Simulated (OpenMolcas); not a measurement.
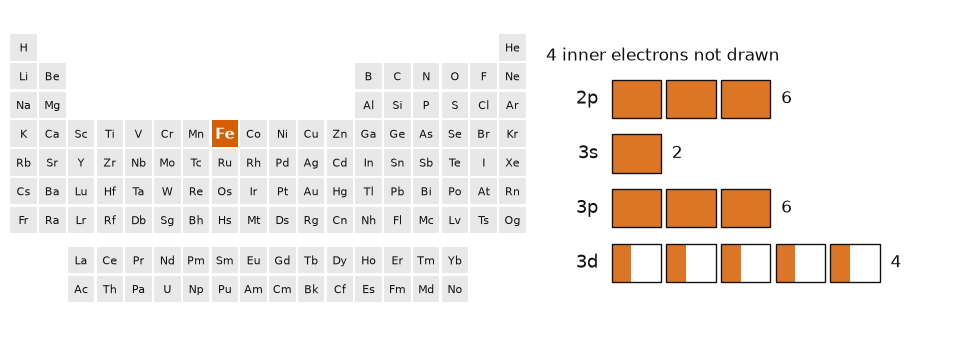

**Figure 1.** Left, the place of iron in the periodic table; right, the outer shells of the leading configuration of the lowest level: a box for each of the 2l + 1 orbitals, shaded by the share of the shell that is filled, with the electron count at the right.

**Multiconfigurational calculation, with input and output: Fe⁴⁺**

System: Fe⁴⁺, among 5 point charges of −2.5 e at 1.82 Å, trigonal bipyramid (D3h), axial distortion 1.01, whose field is part of the energies.
Method: state-averaged SS-CASPT2, IPEA shift 0.25, imaginary shift 0.1 hartree, closed shells 3s 3p correlated, active space 4 electrons in the shell 3d, basis ANO-RCC-VDZP, DKH2 scalar Hamiltonian, spin-orbit coupling by RASSI with atomic mean-field integrals (OpenMolcas).

### Input file
```
&GATEWAY
Coord
1

Fe 0.0 0.0 0.0
Basis=ANO-RCC-VDZP
Group=NoSym
NoMove
AngMom=0.0 0.0 0.0
AMFI
XField
5 Angstrom 0
1.820000 0.000000 0.000000 -2.500000
-0.910000 1.576166 0.000000 -2.500000
-0.910000 -1.576166 0.000000 -2.500000
0.000000 0.000000 1.838200 -2.500000
0.000000 0.000000 -1.838200 -2.500000
&SEWARD
&RASSCF
FileOrb=start.orb
Symmetry=1
Spin=5
nActEl=4 0 0
Inactive=9
Ras2=5
CIRoot=5 5 1
SDav=5
CIMx=300
Iter=120 100
PrWF=0.3
OrbListing=Nothing
MaxOrb=0
>>> COPY $Project.JobIph JOB001
&RASSCF
FileOrb=start.orb
Symmetry=1
Spin=3
nActEl=4 0 0
Inactive=9
Ras2=5
CIRoot=45 45 1
SDav=45
CIMx=300
Iter=120 100
PrWF=0.3
OrbListing=Nothing
MaxOrb=0
>>> COPY $Project.JobIph JOB002
&RASSCF
FileOrb=start.orb
Symmetry=1
Spin=1
nActEl=4 0 0
Inactive=9
Ras2=5
CIRoot=50 50 1
SDav=50
CIMx=300
Iter=120 100
PrWF=0.3
OrbListing=Nothing
MaxOrb=0
>>> COPY $Project.JobIph JOB003
&RASSI
NrOfJobIphs=3 5 45 50
1 2 3 4 5
1 2 3 4 5 6 7 8 9 10 11 12 13 14 15 16 17 18 19 20 21 22 23 24 25 26 27
28 29 30 31 32 33 34 35 36 37 38 39 40 41 42 43 44 45
1 2 3 4 5 6 7 8 9 10 11 12 13 14 15 16 17 18 19 20 21 22 23 24 25 26 27
28 29 30 31 32 33 34 35 36 37 38 39 40 41 42 43 44 45 46 47 48 49 50
IphNames
JOB001
JOB002
JOB003
EJob
SpinOrbit
DIPRint=1.0
SOCoupling=1000.0
Subsets=2
Property=9
'ANGMOM' 1 'ANGMOM' 2 'ANGMOM' 3 'MLTPL  1' 1 'MLTPL  1' 2 'MLTPL  1' 3
'AMFI' 1 'AMFI' 2 'AMFI' 3
SOProperty=3
'ANGMOM' 1 'ANGMOM' 2 'ANGMOM' 3
>>> COPY JOB001 $Project.JobIph
&CASPT2
Multistate=5 1 2 3 4 5
NoMult
Frozen=5
IPEA=0.25
Imaginary=0.1
MaxIter=60
WThr=0.0 0.3 0.05
PrWF=0.5
NoMix
>>> COPY JOB002 $Project.JobIph
&CASPT2
Multistate=45 1 2 3 4 5 6 7 8 9 10 11 12 13 14 15 16 17 18 19 20 21 22
23 24 25 26 27 28 29 30 31 32 33 34 35 36 37 38 39 40 41 42 43 44 45
NoMult
Frozen=5
IPEA=0.25
Imaginary=0.1
MaxIter=60
WThr=0.0 0.3 0.05
PrWF=0.5
NoMix
>>> COPY JOB003 $Project.JobIph
&CASPT2
Multistate=50 1 2 3 4 5 6 7 8 9 10 11 12 13 14 15 16 17 18 19 20 21 22
23 24 25 26 27 28 29 30 31 32 33 34 35 36 37 38 39 40 41 42 43 44 45 46
47 48 49 50
NoMult
Frozen=5
IPEA=0.25
Imaginary=0.1
MaxIter=60
WThr=0.0 0.3 0.05
PrWF=0.5
NoMix
```

The file start.orb holds starting orbitals from an earlier step. A driver script formed the levels outside the program, from RASSI's spin-orbit matrix and the CASPT2 energies (for multi-state variants, the effective Hamiltonian), averaged over the components of each term or state. The log and the time are those of the CASPT2 step.

Run as:
```bash
OMP_NUM_THREADS=1 MOLCAS_MEM=1689 MOLCAS_PROJECT=a pymolcas a.inp > a.log  # once for each step of the input, in one work folder
```

### The program's output (extracts)
```
--- CASPT2 ---
Orbital specifications:
      -----------------------

      Symmetry species                           1
                                                 a
      Frozen orbitals                            5
      Inactive orbitals                          4
      Active orbitals                            5
      Secondary orbitals                        20
      Deleted orbitals                           0
      Number of basis functions                 34
Type of calculation                        SS-CASPT2
      Fock operator                              state-specific
      IPEA shift                                 0.25
      Real shift                                 0.00
      Imaginary shift                            0.10
      The input orbitals will be transformed to quasi-canonical
Reference energy:       -1282.0010559414
      E2 (Non-variational):      -0.2315208006
      Shift correction:          -0.0000502980
      E2 (Variational):          -0.2315710986
      Total energy:           -1282.2326270399
      Residual norm:              0.0000006558
      Reference weight:           0.96864
      Contributions to the CASPT2 correlation energy
      Active & Virtual Only:         -0.0254915028
      One Inactive Excited:          -0.1148321792
      Two Inactive Excited:          -0.0911971186
Reference energy:       -1281.9814951144
      E2 (Non-variational):      -0.2305519455
      Shift correction:          -0.0000490425
      E2 (Variational):          -0.2306009879
      Total energy:           -1282.2120961024
      Residual norm:              0.0000008404
      Reference weight:           0.96896
      Contributions to the CASPT2 correlation energy
      Active & Virtual Only:         -0.0248948920
      One Inactive Excited:          -0.1145584215
      Two Inactive Excited:          -0.0910986320
::    CASPT2 Root  1     Total energy:  -1282.23262704
::    CASPT2 Root  2     Total energy:  -1282.21209610
::    CASPT2 Root  3     Total energy:  -1282.21209607
::    CASPT2 Root  4     Total energy:  -1282.20868469
::    CASPT2 Root  5     Total energy:  -1282.20924290
--- CASPT2 ---
Orbital specifications:
      -----------------------

      Symmetry species                           1
                                                 a
      Frozen orbitals                            5
      Inactive orbitals                          4
      Active orbitals                            5
      Secondary orbitals                        20
      Deleted orbitals                           0
      Number of basis functions                 34
Type of calculation                        SS-CASPT2
      Fock operator                              state-specific
      IPEA shift                                 0.25
      Real shift                                 0.00
      Imaginary shift                            0.10
      The input orbitals will be transformed to quasi-canonical
Reference energy:       -1281.8744998706
      E2 (Non-variational):      -0.2331292907
      Shift correction:          -0.0000547843
      E2 (Variational):          -0.2331840750
      Total energy:           -1282.1076839456
      Residual norm:              0.0000002674
      Reference weight:           0.96808
      Contributions to the CASPT2 correlation energy
      Active & Virtual Only:         -0.0247640078
      One Inactive Excited:          -0.1216230205
      Two Inactive Excited:          -0.0867422623
Reference energy:       -1281.8744594338
      E2 (Non-variational):      -0.2331494550
      Shift correction:          -0.0000551354
      E2 (Variational):          -0.2332045904
      Total energy:           -1282.1076640243
      Residual norm:              0.0000002685
      Reference weight:           0.96805
      Contributions to the CASPT2 correlation energy
      Active & Virtual Only:         -0.0247858193
      One Inactive Excited:          -0.1216242753
      Two Inactive Excited:          -0.0867393605
::    CASPT2 Root  1     Total energy:  -1282.10768395
::    CASPT2 Root  2     Total energy:  -1282.10766402
::    CASPT2 Root  3     Total energy:  -1282.10842411
::    CASPT2 Root  4     Total energy:  -1282.10816780
::    CASPT2 Root  5     Total energy:  -1282.10126200
::    CASPT2 Root  6     Total energy:  -1282.10122642
::    CASPT2 Root  7     Total energy:  -1282.09984424
::    CASPT2 Root  8     Total energy:  -1282.09984732
::    CASPT2 Root  9     Total energy:  -1282.09405868
::    CASPT2 Root 10     Total energy:  -1282.09405854
::    CASPT2 Root 11     Total energy:  -1282.10210523
::    CASPT2 Root 12     Total energy:  -1282.09768669
::    CASPT2 Root 13     Total energy:  -1282.09062657
::    CASPT2 Root 14     Total energy:  -1282.09062787
::    CASPT2 Root 15     Total energy:  -1282.08893930
::    CASPT2 Root 16     Total energy:  -1282.08884117
::    CASPT2 Root 17     Total energy:  -1282.08852653
::    CASPT2 Root 18     Total energy:  -1282.08852676
::    CASPT2 Root 19     Total energy:  -1282.08501729
::    CASPT2 Root 20     Total energy:  -1282.08503902
::    CASPT2 Root 21     Total energy:  -1282.08420097
::    CASPT2 Root 22     Total energy:  -1282.07381879
::    CASPT2 Root 23     Total energy:  -1282.07381913
::    CASPT2 Root 24     Total energy:  -1282.07300828
::    CASPT2 Root 25     Total energy:  -1282.07299043
::    CASPT2 Root 26     Total energy:  -1282.06448730
::    CASPT2 Root 27     Total energy:  -1282.06862059
::    CASPT2 Root 28     Total energy:  -1282.06845315
::    CASPT2 Root 29     Total energy:  -1282.05824888
::    CASPT2 Root 30     Total energy:  -1282.05823189
--- CASPT2 ---
Orbital specifications:
      -----------------------

      Symmetry species                           1
                                                 a
      Frozen orbitals                            5
      Inactive orbitals                          4
      Active orbitals                            5
      Secondary orbitals                        20
      Deleted orbitals                           0
      Number of basis functions                 34
Type of calculation                        SS-CASPT2
      Fock operator                              state-specific
      IPEA shift                                 0.25
      Real shift                                 0.00
      Imaginary shift                            0.10
      The input orbitals will be transformed to quasi-canonical
Reference energy:       -1281.8196396382
      E2 (Non-variational):      -0.2349021571
      Shift correction:          -0.0000558146
      E2 (Variational):          -0.2349579717
      Total energy:           -1282.0545976098
      Residual norm:              0.0000002135
      Reference weight:           0.96761
      Contributions to the CASPT2 correlation energy
      Active & Virtual Only:         -0.0230463369
      One Inactive Excited:          -0.1298427157
      Two Inactive Excited:          -0.0820131045
Reference energy:       -1281.8196393420
      E2 (Non-variational):      -0.2350809806
      Shift correction:          -0.0000559878
      E2 (Variational):          -0.2351369684
      Total energy:           -1282.0547763104
      Residual norm:              0.0000002178
      Reference weight:           0.96756
      Contributions to the CASPT2 correlation energy
      Active & Virtual Only:         -0.0230826070
      One Inactive Excited:          -0.1299850942
      Two Inactive Excited:          -0.0820132794
::    CASPT2 Root  1     Total energy:  -1282.05459761
::    CASPT2 Root  2     Total energy:  -1282.05477631
::    CASPT2 Root  3     Total energy:  -1282.04881352
::    CASPT2 Root  4     Total energy:  -1282.04649023
::    CASPT2 Root  5     Total energy:  -1282.04649089
::    CASPT2 Root  6     Total energy:  -1282.05200662
::    CASPT2 Root  7     Total energy:  -1282.05194484
::    CASPT2 Root  8     Total energy:  -1282.04569332
::    CASPT2 Root  9     Total energy:  -1282.04573828
::    CASPT2 Root 10     Total energy:  -1282.04110653
::    CASPT2 Root 11     Total energy:  -1282.04094354
::    CASPT2 Root 12     Total energy:  -1282.03392900
::    CASPT2 Root 13     Total energy:  -1282.03392949
::    CASPT2 Root 14     Total energy:  -1282.04275863
::    CASPT2 Root 15     Total energy:  -1282.04247823
::    CASPT2 Root 16     Total energy:  -1282.03005067
::    CASPT2 Root 17     Total energy:  -1282.03000849
::    CASPT2 Root 18     Total energy:  -1282.03972013
::    CASPT2 Root 19     Total energy:  -1282.03238832
::    CASPT2 Root 20     Total energy:  -1282.03238861
::    CASPT2 Root 21     Total energy:  -1282.01398579
::    CASPT2 Root 22     Total energy:  -1282.01423607
::    CASPT2 Root 23     Total energy:  -1282.01538456
::    CASPT2 Root 24     Total energy:  -1282.00103203
::    CASPT2 Root 25     Total energy:  -1282.00100309
::    CASPT2 Root 26     Total energy:  -1281.99894816
::    CASPT2 Root 27     Total energy:  -1281.98571538
::    CASPT2 Root 28     Total energy:  -1281.98571526
::    CASPT2 Root 29     Total energy:  -1281.97422525
::    CASPT2 Root 30     Total energy:  -1281.97417276
```

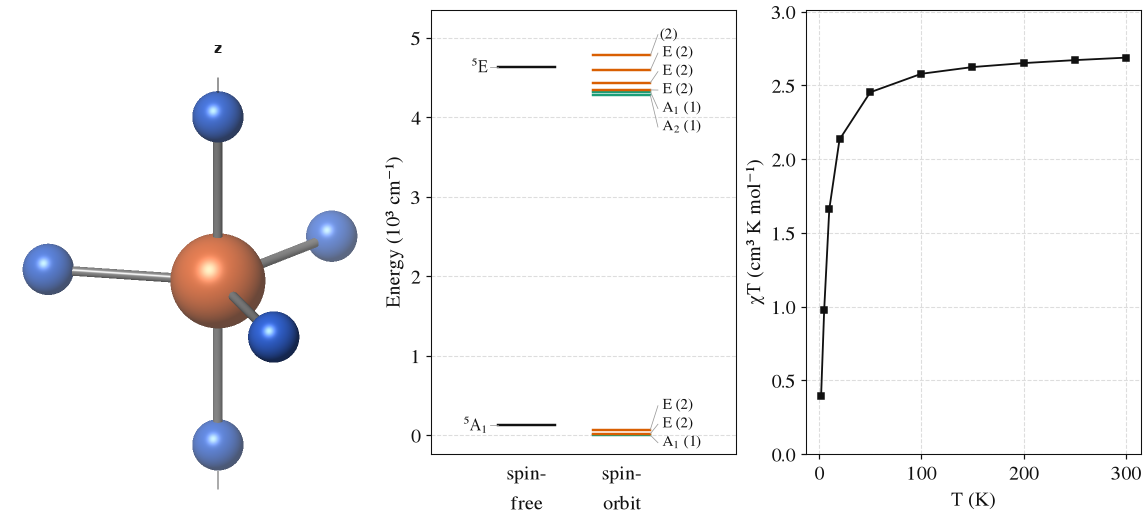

**Figure 2.** Fe⁴⁺ (3d⁴) among 5 point charges of −2.5 e at 1.82 Å, arranged as: trigonal bipyramid (D3h), axial distortion 1.01, with its levels and susceptibility. Labels give the representation in O, Td, D4 or D3 as the site allows (double group for half-integer spin) where it could be assigned and, in brackets, the degeneracy; spin-free states, where drawn, share the zero of the spin-orbit levels. Powder susceptibility by Van Vleck's formula. The ground level is A₁, non-degenerate, 100 % from states of spin multiplicity 5. The next level lies at 17 cm⁻¹ (E). The lowest spin-free state is ⁵A₁, from the free-ion D term; of the same spin there follows at 4,510 cm⁻¹ (⁵E) above it. χT is 0.395 cm³ K mol⁻¹ at 2 K and 2.69 at 300 K, an effective moment of 4.64 μB.

### Key numbers

- outcome: converged
- energy of the lowest spin-free term: −1282.23263 hartree
- energy of the lowest spin-orbit level: −1282.23318 hartree
- CASPT2 correlation energy: −0.2316 hartree
- largest spread among components of a term: 122.5 cm⁻¹
- lowest reference weight: 0.956
- hardware: 1 CPU thread, shared host
- wall time: 7 s

### Remarks

The components of ⁵E, which symmetry makes degenerate, are split by 123 cm⁻¹ in CASPT2, and those of 4 more by over 50 cm⁻¹. This is an artefact; the levels of such states rest on averages and are uncertain by about as much. Limits: point charges lack covalency, field too small at true ligand charges; small active space favours high spin, ground spin may be wrong.
